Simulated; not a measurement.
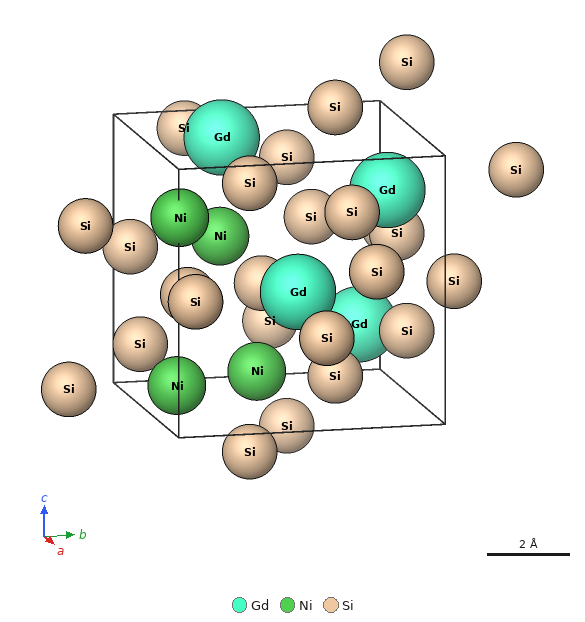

**Figure 1.** The structure as given in the input (spheres-only view of the cell of the calculation, seen slightly off an axis; bonded neighbours outside the cell are drawn too). An atom can appear more than once, as a periodic image.

**Molecular dynamics, with input and output: GdNiSi2 (part 1 of 5)**

- system: GdNiSi2 (disordered cell, 16 atoms in the cell)
- method: DFT PBE, scalar-relativistic, plane waves, PAW, spin-polarised

The structure derives from a Materials Project entry. It belongs to a series of runs on one base structure; here: quench, thermostat set-point from 2760 to 300 K. Figures and captions count atoms from 1; the log counts them from 0 in places.

### What the program printed
```
Warning: md: disabling space-group detection — thermal motion breaks the input geometry's symmetry, so no spatial operation reduces the k-mesh or symmetrises the density; time reversal is kept, so that k and −k are solved as one point where they differ and the mesh holds both, and exact exchange and, on two spinor components, a DFT+U term hold to it where the run has them: on two components no moment then forms, and a state that bears one, which a typed moment (crystal.atoms[].spin; refused beside efield: under a hybrid functional) reaches, can lie lower, under hf by electronvolts; crystal.symmetry.detect: false (a key that needs symmetry detection or time reversal refuses this as the deck is read) with time_reversal: false beside it drops time reversal too
Warning: scf.convergence.dr2_threshold = 1e-6 eV is looser than this run's default, which is 1e-7 eV or tighter. The error in the forces grows as the threshold's square root, so leave the key out unless less accurate forces are enough
Warning: output.stress: scf.convergence.dr2_threshold = 1e-6 eV is looser than the 1.6e-9 eV advised for a printed stress (1e-10 eV for each atom of the cell: 16). What an SCF threshold leaves in a stress goes as its square root, and in the free energy as the threshold itself, and one threshold admits the most on a small cell: of the crystals measured, under no hybrid functional and no lock of the moments, on runs that ended without the residual-converged pass, on stresses that held no estimate of that error, the worst erred by over 100 MPa in a component at 1e-7 eV an atom and by under 5 at 1e-10. Set scf.convergence.dr2_threshold to 1.6e-9 eV or tighter. The threshold is an SCF's pass mark: one that does not reach it within its budget of iterations ends unconverged, or closes short of it on a stop that the run arms, and scf.convergence.dr2_threshold's page says what that costs each kind of run
Gd: projections on atomic orbitals take those of the free atom [Kr 4d10] 4f7 5s2 5p6 5d1 6s2, of charge +0.00 (hamiltonian.pseudopotentials.projection_atoms); the dataset's partial waves leave at most 2.5e-4 of an orbital's norm unspanned inside its sphere
Engine: dft, aarch64-unknown-linux-gnu
Pseudopotentials: kind: paw
Pseudopotential: Gd, paw, valence charge 18, recommended cutoff 420 eV (normal), Gd.paw
Pseudopotential: Ni, paw, valence charge 18, recommended cutoff 420 eV (normal), Ni.paw
Pseudopotential: Si, paw, valence charge 4, recommended cutoff 420 eV (normal), Si.paw
Functional definition: PBE
  parameter kappa = 0.804
  parameter beta = 0.06672455060314922
  exchange = pbe_x(kappa = kappa, mu = beta*pi^2/3)
  correlation = pbe_c(beta = beta)
Crystal: 16 atoms, lattice volume = 305.788 Å³
Basis set: ecut = 420 eV, 6031 PW (Γ), exchange–correlation on 96×96×96 points (8 copies of the dense FFT grid, shifted against one another)
Bands: 124, of which v1, the nominal top of the filled ones, is band 88 counted from 1 (87 counted from 0)
Symmetry: 1 space group operations
k-points: 1
Non-local potential: Gd, projectors of the file, l = 0: 3, l = 1: 2, l = 2: 2, l = 3: 3
Non-local potential: Ni, projectors of the file, l = 0: 3, l = 1: 2, l = 2: 3, l = 3: 1
Non-local potential: Si, projectors of the file, l = 0: 2, l = 1: 2, l = 2: 2
PAW form: soft (Blöchl's): semilocal exchange-correlation on the pseudo side does not see the compensation charge
PAW one-centre angular grid: Gd, 590 points (default); XC on 64 Gauss nodes
PAW one-centre angular grid: Ni, 590 points (default); XC on 64 Gauss nodes
PAW one-centre angular grid: Si, 110 points (default); XC on 64 Gauss nodes
Initial density: superposition of atomic densities (chi_scale 0.1, normalization cell, long waves kept (reshape's long-wave potential 0.03 eV rms))
Starting moments: Σ|m| = 30.6 μB on 4 of 16 sites
Initial wavefunctions: pseudopotential atomic-orbital guess
Functional: x = pbe(κ = 0.804, μ = 0.2195149727645171), c = pbe(β = 0.06672455060314922)
SCF iter   1: F=—  HF=-65767.367388 eV  |F-HF|=—  |Δ(HF+E_count)|=         —  Δρ=1.60e-1 (↑1.46e-1 ↓1.60e-1)  dr2=2.85e1  dr2_m=6.01e1  M=29.321 μB ∫|m|=30.036 μB  β_m=1.00  ethr=3.10e-3  ⟨swp⟩=6.5  Hψ=999  notcnv=0
preconditioner: auto → Resta (q_TF=auto, 2.488 Å⁻¹)  ε∞=9.9  [insulator: Δε(μ)=0.099 eV  Ē_g=8.284 eV  σ=0.100 eV  W_gap=0.52  n_scr=80 (ndim 8)  ℏωp=24.8 eV  f_vac=0.000  D(μ)=15.67/eV (n_scr^D=146)  ε∞_Penn≈9.9]
spin=Collinear: Resta preconditioning applied to the charge; magnetization (m = ρ↑ − ρ↓) channel mixes plain (no charge-response kernel on spin).
SCF iter   2: F=—  HF=-65758.142420 eV  |F-HF|=—  |Δ(HF+E_count)|=    9.22e0  Δρ=5.73e-2 (↑4.20e-2 ↓5.73e-2)  dr2=2.32e1  dr2_m=1.58e0  M=28.254 μB ∫|m|=28.798 μB  β_m=0.30  ethr=3.10e-3  ⟨swp⟩=3.5  Hψ=542  notcnv=0  defer=26
SCF iter   3: F=—  HF=-65766.744598 eV  |F-HF|=—  |Δ(HF+E_count)|=    8.60e0  Δρ=2.86e-2 (↑1.66e-2 ↓2.86e-2)  dr2=4.60e0  dr2_m=8.10e-1  M=28.848 μB ∫|m|=29.274 μB  β_m=0.30  ethr=3.10e-3  ⟨swp⟩=3.5  Hψ=560  notcnv=0  defer=27
SCF iter   4: F=—  HF=-65771.475627 eV  |F-HF|=—  |Δ(HF+E_count)|=    4.73e0  Δρ=1.07e-1 (↑2.03e-2 ↓1.07e-1)  dr2=5.13e1  dr2_m=7.46e0  M=26.057 μB ∫|m|=26.791 μB  β_m=0.07  ethr=2.62e-3  ⟨swp⟩=3.0  Hψ=442  notcnv=0  defer=33
Mixer restart at iter 4: flushing history
SCF iter   5: F=—  HF=-65771.794646 eV  |F-HF|=—  |Δ(HF+E_count)|=   3.19e-1  Δρ=2.48e-2 (↑1.38e-2 ↓2.48e-2)  dr2=3.08e0  dr2_m=6.41e-1  M=29.011 μB ∫|m|=29.395 μB  β_m=0.21  ethr=2.62e-3  ⟨swp⟩=3.0  Hψ=560  notcnv=0  defer=34
Mixer restart at iter 5: flushing history
SCF iter   6: F=—  HF=-65771.888336 eV  |F-HF|=—  |Δ(HF+E_count)|=   9.37e-2  Δρ=2.11e-2 (↑1.11e-2 ↓2.11e-2)  dr2=2.30e0  dr2_m=4.40e-1  M=29.049 μB ∫|m|=29.423 μB  β_m=0.36  ethr=1.75e-3  ⟨swp⟩=2.0  Hψ=248  notcnv=0  defer=34
Mixer restart at iter 6: flushing history
SCF iter   7: F=—  HF=-65772.161226 eV  |F-HF|=—  |Δ(HF+E_count)|=   2.73e-1  Δρ=1.56e-2 (↑7.96e-3 ↓1.56e-2)  dr2=1.45e0  dr2_m=2.09e-1  M=29.072 μB ∫|m|=29.433 μB  β_m=0.68  ethr=1.31e-3  ⟨swp⟩=2.5  Hψ=292  notcnv=0  defer=33
Mixer restart at iter 7: flushing history
SCF iter   8: F=—  HF=-65772.831497 eV  |F-HF|=—  |Δ(HF+E_count)|=   6.70e-1  Δρ=7.55e-3 (↑5.38e-3 ↓7.55e-3)  dr2=6.19e-1  dr2_m=2.35e-2  M=29.009 μB ∫|m|=29.353 μB  β_m=1.00  ethr=8.24e-4  ⟨swp⟩=2.5  Hψ=341  notcnv=0  defer=33
SCF iter   9: F=—  HF=-65773.755993 eV  |F-HF|=—  |Δ(HF+E_count)|=   9.24e-1  Δρ=4.54e-3 (↑4.54e-3 ↓4.21e-3)  dr2=3.32e-1  dr2_m=9.26e-4  M=29.062 μB ∫|m|=29.384 μB  β_m=0.30  ethr=3.52e-4  ⟨swp⟩=2.5  Hψ=342  notcnv=0  defer=33
Mixer restart at iter 9: flushing history
spin-set hold released at iteration 9 (site moments contracting): the magnetisation degrees of freedom join the quasi-Newton model from the next iteration; the mixer history was flushed
SCF iter  10: F=—  HF=-65774.335805 eV  |F-HF|=—  |Δ(HF+E_count)|=   5.80e-1  Δρ=4.70e-3 (↑3.49e-3 ↓4.70e-3)  dr2=1.61e-1  dr2_m=6.51e-3  M=29.019 μB ∫|m|=29.347 μB  β_m=0.59  ethr=1.88e-4  ⟨swp⟩=2.0  Hψ=373  notcnv=0  defer=33
SCF iter  11: F=—  HF=-65775.843126 eV  |F-HF|=—  |Δ(HF+E_count)|=    1.51e0  Δρ=3.24e-2 (↑2.95e-2 ↓3.24e-2)  dr2=9.26e0  dr2_m=3.33e-2  M=29.336 μB ∫|m|=29.647 μB  β_m=0.37  ethr=9.12e-5  ⟨swp⟩=3.5  Hψ=591  notcnv=0  defer=33  recentre
SCF iter  12: F=—  HF=-65774.912495 eV  |F-HF|=—  |Δ(HF+E_count)|=   9.31e-1  Δρ=4.36e-3 (↑1.79e-3 ↓4.36e-3)  dr2=1.14e-1  dr2_m=1.15e-2  M=29.290 μB ∫|m|=29.613 μB  β_m=0.30  ethr=9.12e-5  ⟨swp⟩=3.5  Hψ=542  notcnv=0  defer=32
SCF iter  13: F=—  HF=-65774.905708 eV  |F-HF|=—  |Δ(HF+E_count)|=   6.79e-3  Δρ=2.62e-3 (↑1.93e-3 ↓2.62e-3)  dr2=4.83e-2  dr2_m=6.15e-3  M=29.287 μB ∫|m|=29.610 μB  β_m=0.65  ethr=6.50e-5  ⟨swp⟩=2.0  Hψ=292  notcnv=0  defer=32
SCF iter  14: F=—  HF=-65774.905098 eV  |F-HF|=—  |Δ(HF+E_count)|=   6.10e-4  Δρ=2.26e-3 (↑1.89e-3 ↓2.26e-3)  dr2=3.83e-2  dr2_m=1.41e-3  M=29.301 μB ∫|m|=29.625 μB  β_m=0.62  ethr=2.75e-5  ⟨swp⟩=2.0  Hψ=316  notcnv=0  defer=32
SCF iter  15: F=—  HF=-65774.906528 eV  |F-HF|=—  |Δ(HF+E_count)|=   1.43e-3  Δρ=2.59e-3 (↑2.16e-3 ↓2.59e-3)  dr2=5.10e-2  dr2_m=2.02e-3  M=29.362 μB ∫|m|=29.688 μB  β_m=0.50  ethr=2.17e-5  ⟨swp⟩=2.0  Hψ=419  notcnv=0  defer=32
SCF iter  16: F=—  HF=-65774.904519 eV  |F-HF|=—  |Δ(HF+E_count)|=   2.01e-3  Δρ=1.39e-3 (↑1.04e-3 ↓1.39e-3)  dr2=1.21e-2  dr2_m=9.94e-4  M=29.388 μB ∫|m|=29.716 μB  β_m=0.71  ethr=2.17e-5  ⟨swp⟩=1.0  Hψ=216  notcnv=0  defer=32
SCF iter  17: F=—  HF=-65774.907140 eV  |F-HF|=—  |Δ(HF+E_count)|=   2.62e-3  Δρ=2.32e-3 (↑1.67e-3 ↓2.32e-3)  dr2=3.90e-2  dr2_m=6.50e-4  M=29.417 μB ∫|m|=29.749 μB  β_m=0.48  ethr=6.86e-6  ⟨swp⟩=2.0  Hψ=361  notcnv=0  defer=32  recentre
SCF iter  18: F=—  HF=-65774.905020 eV  |F-HF|=—  |Δ(HF+E_count)|=   2.12e-3  Δρ=7.79e-4 (↑7.71e-4 ↓7.79e-4)  dr2=5.39e-3  dr2_m=2.36e-4  M=29.476 μB ∫|m|=29.810 μB  β_m=0.37  ethr=6.86e-6  ⟨swp⟩=2.0  Hψ=375  notcnv=0  defer=32
SCF iter  19: F=—  HF=-65774.904679 eV  |F-HF|=—  |Δ(HF+E_count)|=   3.41e-4  Δρ=2.72e-4 (↑2.23e-4 ↓2.72e-4)  dr2=3.71e-4  dr2_m=1.08e-4  M=29.498 μB ∫|m|=29.835 μB  β_m=0.69  ethr=3.06e-6  ⟨swp⟩=2.0  Hψ=266  notcnv=0  defer=32
SCF iter  20: F=—  HF=-65774.904734 eV  |F-HF|=—  |Δ(HF+E_count)|=   5.50e-5  Δρ=1.82e-4 (↑1.82e-4 ↓1.11e-4)  dr2=1.57e-4  dr2_m=2.35e-5  M=29.513 μB ∫|m|=29.852 μB  β_m=0.84  ethr=2.11e-7  ⟨swp⟩=2.5  Hψ=375  notcnv=0  defer=32
SCF iter  21: F=—  HF=-65774.904926 eV  |F-HF|=—  |Δ(HF+E_count)|=   1.92e-4  Δρ=4.84e-4 (↑3.66e-4 ↓4.84e-4)  dr2=1.74e-3  dr2_m=1.79e-5  M=29.532 μB ∫|m|=29.875 μB  β_m=0.56  ethr=8.90e-8  ⟨swp⟩=2.0  Hψ=391  notcnv=0  defer=32  recentre
SCF iter  22: F=—  HF=-65774.904784 eV  |F-HF|=—  |Δ(HF+E_count)|=   1.43e-4  Δρ=1.15e-4 (↑1.15e-4 ↓1.15e-4)  dr2=1.07e-4  dr2_m=9.05e-6  M=29.532 μB ∫|m|=29.873 μB  β_m=0.55  ethr=8.90e-8  ⟨swp⟩=2.0  Hψ=389  notcnv=0  defer=32
SCF iter  23: F=—  HF=-65774.904797 eV  |F-HF|=—  |Δ(HF+E_count)|=   1.29e-5  Δρ=5.20e-5 (↑3.62e-5 ↓5.20e-5)  dr2=2.04e-5  dr2_m=1.56e-6  M=29.543 μB ∫|m|=29.886 μB  β_m=0.48  ethr=6.07e-8  ⟨swp⟩=2.0  Hψ=328  notcnv=0  defer=32
SCF iter  24: F=—  HF=-65774.904798 eV  |F-HF|=—  |Δ(HF+E_count)|=   1.29e-6  Δρ=6.53e-5 (↑4.33e-5 ↓6.53e-5)  dr2=2.98e-5  dr2_m=1.34e-6  M=29.545 μB ∫|m|=29.889 μB  β_m=0.48  ethr=1.16e-8  ⟨swp⟩=2.0  Hψ=321  notcnv=0  defer=32
SCF iter  25: F=—  HF=-65774.904797 eV  |F-HF|=—  |Δ(HF+E_count)|=   1.16e-6  Δρ=3.01e-5 (↑2.33e-5 ↓3.01e-5)  dr2=6.39e-6  dr2_m=3.80e-7  M=29.546 μB ∫|m|=29.889 μB  β_m=0.41  ethr=1.16e-8  ⟨swp⟩=2.0  Hψ=297  notcnv=0  defer=32
SCF iter  26: F=-65774.904796 eV  HF=-65774.904796 eV  |F-HF|=3.21e-7  |Δ(HF+E_count)|=   3.57e-7  Δρ=1.50e-5 (↑7.26e-6 ↓1.50e-5)  dr2=8.77e-7  dr2_m=1.71e-7  M=29.546 μB ∫|m|=29.889 μB  ethr=5.68e-10  ⟨swp⟩=12.0  Hψ=1222  notcnv=0
SCF 1 converged in 26 iterations: F = -65774.904796 eV  dr2 = 8.77e-7
  greatest PAW one-centre occupation: 1.001 electrons in one spin orbital (limit 2), on the Ni atom at site 6 (counted from 0), in its partial waves of l = 1
md step     0: t =     0.00 fs  T =  2587.5 K (target 2760.0 K)  F+E_penalty+E_count = -65774.90479606 eV  E_kin = 5.351364 eV  P_inst = 9.7376 GPa  (26 SCF iters)
Initial density: handed on by an earlier stage of this run
Starting moments: Σ|m| = 30.6 μB on 4 of 16 sites; this step starts from the density that it was given
Initial wavefunctions: those handed on with the density
iter 1 solved again at ethr=4.99e-5 eV; its pass at ethr=3.10e-3 eV (dr2=8.78e-2 eV) is discarded
SCF iter   1: F=—  HF=-65774.750991 eV  |F-HF|=—  |Δ(HF+E_count)|=         —  Δρ=8.27e-3 (↑6.80e-3 ↓8.27e-3)  dr2=8.79e-2  dr2_m=1.42e-1  M=29.661 μB ∫|m|=29.996 μB  β_m=0.30  ethr=4.99e-5  ⟨swp⟩=2.0  Hψ=1019  notcnv=0
preconditioner: auto → Resta (q_TF=auto, 2.488 Å⁻¹)  ε∞=9.1  [insulator: Δε(μ)=0.151 eV  Ē_g=8.691 eV  σ=0.100 eV  W_gap=0.72  n_scr=80 (ndim 8)  ℏωp=24.8 eV  f_vac=0.000  D(μ)=8.15/eV (n_scr^D=56)  ε∞_Penn≈9.1]
spin=Collinear: Resta preconditioning applied to the charge; magnetization (m = ρ↑ − ρ↓) channel mixes plain (no charge-response kernel on spin).
SCF iter   2: F=—  HF=-65774.765891 eV  |F-HF|=—  |Δ(HF+E_count)|=   1.49e-2  Δρ=6.08e-3 (↑5.05e-3 ↓6.08e-3)  dr2=4.81e-2  dr2_m=7.54e-2  M=29.686 μB ∫|m|=30.024 μB  β_m=0.60  ethr=4.99e-5  ⟨swp⟩=1.0  Hψ=248  notcnv=0
SCF iter   3: F=—  HF=-65774.825156 eV  |F-HF|=—  |Δ(HF+E_count)|=   5.93e-2  Δρ=8.70e-3 (↑7.61e-3 ↓8.70e-3)  dr2=6.42e-1  dr2_m=1.15e-2  M=29.665 μB ∫|m|=30.012 μB  β_m=0.32  ethr=2.73e-5  ⟨swp⟩=2.0  Hψ=496  notcnv=0  recentre
SCF iter   4: F=—  HF=-65774.782816 eV  |F-HF|=—  |Δ(HF+E_count)|=   4.23e-2  Δρ=1.80e-3 (↑1.71e-3 ↓1.80e-3)  dr2=4.99e-3  dr2_m=7.41e-3  M=29.719 μB ∫|m|=30.064 μB  β_m=0.46  ethr=2.73e-5  ⟨swp⟩=2.0  Hψ=495  notcnv=0
SCF iter   5: F=—  HF=-65774.785755 eV  |F-HF|=—  |Δ(HF+E_count)|=   2.94e-3  Δρ=1.11e-3 (↑6.43e-4 ↓1.11e-3)  dr2=7.26e-3  dr2_m=2.32e-4  M=29.735 μB ∫|m|=30.087 μB  β_m=0.37  ethr=2.84e-6  ⟨swp⟩=2.0  Hψ=421  notcnv=0
SCF iter   6: F=—  HF=-65774.785286 eV  |F-HF|=—  |Δ(HF+E_count)|=   4.68e-4  Δρ=3.50e-4 (↑3.50e-4 ↓2.41e-4)  dr2=6.07e-4  dr2_m=1.06e-4  M=29.749 μB ∫|m|=30.102 μB  β_m=0.38  ethr=2.84e-6  ⟨swp⟩=2.0  Hψ=287  notcnv=0
SCF iter   7: F=—  HF=-65774.785284 eV  |F-HF|=—  |Δ(HF+E_count)|=   2.01e-6  Δρ=1.85e-4 (↑1.72e-4 ↓1.85e-4)  dr2=1.74e-4  dr2_m=5.13e-5  M=29.752 μB ∫|m|=30.108 μB  β_m=0.45  ethr=3.45e-7  ⟨swp⟩=2.5  Hψ=375  notcnv=0
SCF iter   8: F=—  HF=-65774.785325 eV  |F-HF|=—  |Δ(HF+E_count)|=   4.03e-5  Δρ=2.11e-4 (↑1.72e-4 ↓2.11e-4)  dr2=2.58e-4  dr2_m=3.44e-5  M=29.759 μB ∫|m|=30.116 μB  β_m=0.44  ethr=9.89e-8  ⟨swp⟩=2.0  Hψ=309  notcnv=0
SCF iter   9: F=—  HF=-65774.785332 eV  |F-HF|=—  |Δ(HF+E_count)|=   7.74e-6  Δρ=1.40e-4 (↑8.36e-5 ↓1.40e-4)  dr2=7.38e-5  dr2_m=2.18e-5  M=29.763 μB ∫|m|=30.122 μB  β_m=0.43  ethr=9.89e-8  ⟨swp⟩=2.0  Hψ=305  notcnv=0
SCF iter  10: F=—  HF=-65774.785348 eV  |F-HF|=—  |Δ(HF+E_count)|=   1.62e-5  Δρ=9.95e-5 (↑6.43e-5 ↓9.95e-5)  dr2=6.48e-5  dr2_m=7.66e-6  M=29.764 μB ∫|m|=30.125 μB  β_m=0.35  ethr=4.19e-8  ⟨swp⟩=2.0  Hψ=361  notcnv=0
SCF iter  11: F=—  HF=-65774.785349 eV  |F-HF|=—  |Δ(HF+E_count)|=   7.94e-7  Δρ=7.31e-5 (↑6.87e-5 ↓7.31e-5)  dr2=4.38e-5  dr2_m=2.58e-6  M=29.768 μB ∫|m|=30.130 μB  β_m=0.28  ethr=3.68e-8  ⟨swp⟩=2.0  Hψ=294  notcnv=0
SCF iter  12: F=—  HF=-65774.785348 eV  |F-HF|=—  |Δ(HF+E_count)|=   9.88e-7  Δρ=3.02e-5 (↑2.12e-5 ↓3.02e-5)  dr2=3.42e-6  dr2_m=9.31e-7  M=29.770 μB ∫|m|=30.132 μB  β_m=0.34  ethr=2.49e-8  ⟨swp⟩=2.0  Hψ=269  notcnv=0
SCF iter  13: F=—  HF=-65774.785349 eV  |F-HF|=—  |Δ(HF+E_count)|=   6.02e-7  Δρ=2.18e-5 (↑1.62e-5 ↓2.18e-5)  dr2=1.90e-6  dr2_m=5.33e-7  M=29.771 μB ∫|m|=30.133 μB  β_m=0.47  ethr=1.94e-9  ⟨swp⟩=2.0  Hψ=324  notcnv=0
SCF iter  14: F=—  HF=-65774.785350 eV  |F-HF|=—  |Δ(HF+E_count)|=   7.78e-7  Δρ=2.93e-5 (↑2.36e-5 ↓2.93e-5)  dr2=6.39e-6  dr2_m=2.27e-7  M=29.771 μB ∫|m|=30.134 μB  β_m=0.37  ethr=1.08e-9  ⟨swp⟩=2.0  Hψ=384  notcnv=0  recentre
SCF iter  15: F=-65774.785349 eV  HF=-65774.785349 eV  |F-HF|=3.38e-7  |Δ(HF+E_count)|=   2.99e-7  Δρ=1.09e-5 (↑1.09e-5 ↓8.93e-6)  dr2=5.32e-7  dr2_m=1.48e-7  M=29.771 μB ∫|m|=30.134 μB  ethr=5.68e-10  ⟨swp⟩=7.5  Hψ=1021  notcnv=0
SCF 2 converged in 15 iterations: F = -65774.785349 eV  dr2 = 5.32e-7
[... from here on the iterations of each SCF are left out, up to the last one ...]
md step     1: t =     3.00 fs  T =  2887.8 K (target 2754.9 K)  F+E_penalty+E_count = -65774.78534905 eV  E_kin = 5.972517 eV  P_inst = 10.1564 GPa  (15 SCF iters)
[... from here on the SCF iterations and repeated set-up lines of each step are left out, up to the last step ...]
SCF 3 converged in 14 iterations: F = -65774.721122 eV  dr2 = 6.88e-7
md step     2: t =     6.00 fs  T =  2618.6 K (target 2744.6 K)  F+E_penalty+E_count = -65774.72112189 eV  E_kin = 5.415610 eV  P_inst = 10.1145 GPa  (14 SCF iters)
SCF 4 converged in 14 iterations: F = -65774.852691 eV  dr2 = 7.90e-7
md step     3: t =     9.00 fs  T =  2993.2 K (target 2734.4 K)  F+E_penalty+E_count = -65774.85269147 eV  E_kin = 6.190455 eV  P_inst = 10.3103 GPa  (14 SCF iters)
SCF 5 converged in 14 iterations: F = -65775.143765 eV  dr2 = 3.19e-7
md step     4: t =    12.00 fs  T =  2998.6 K (target 2724.1 K)  F+E_penalty+E_count = -65775.14376469 eV  E_kin = 6.201532 eV  P_inst = 10.0315 GPa  (14 SCF iters)
SCF 6 converged in 16 iterations: F = -65775.516870 eV  dr2 = 2.61e-7
md step     5: t =    15.00 fs  T =  2974.5 K (target 2713.9 K)  F+E_penalty+E_count = -65775.51687020 eV  E_kin = 6.151690 eV  P_inst = 9.5222 GPa  (16 SCF iters)
SCF 7 converged in 16 iterations: F = -65775.885626 eV  dr2 = 2.18e-7
md step     6: t =    18.00 fs  T =  3360.2 K (target 2703.6 K)  F+E_penalty+E_count = -65775.88562583 eV  E_kin = 6.949415 eV  P_inst = 9.2450 GPa  (16 SCF iters)
SCF 8 converged in 16 iterations: F = -65776.149017 eV  dr2 = 2.86e-7
```

The PBE dynamics run behind this (16 atoms in its input) took 8.7 min of wall time on 8 threads of Arm Neoverse V1, with a peak memory of 0.73 GiB. Command: `dft run input.yaml --threads 8 --pin off --max-ram 14336MiB --backend cpu --events-out ev --progress --plain --runs-dir out`. The host was shared with other jobs. The program was a development build.
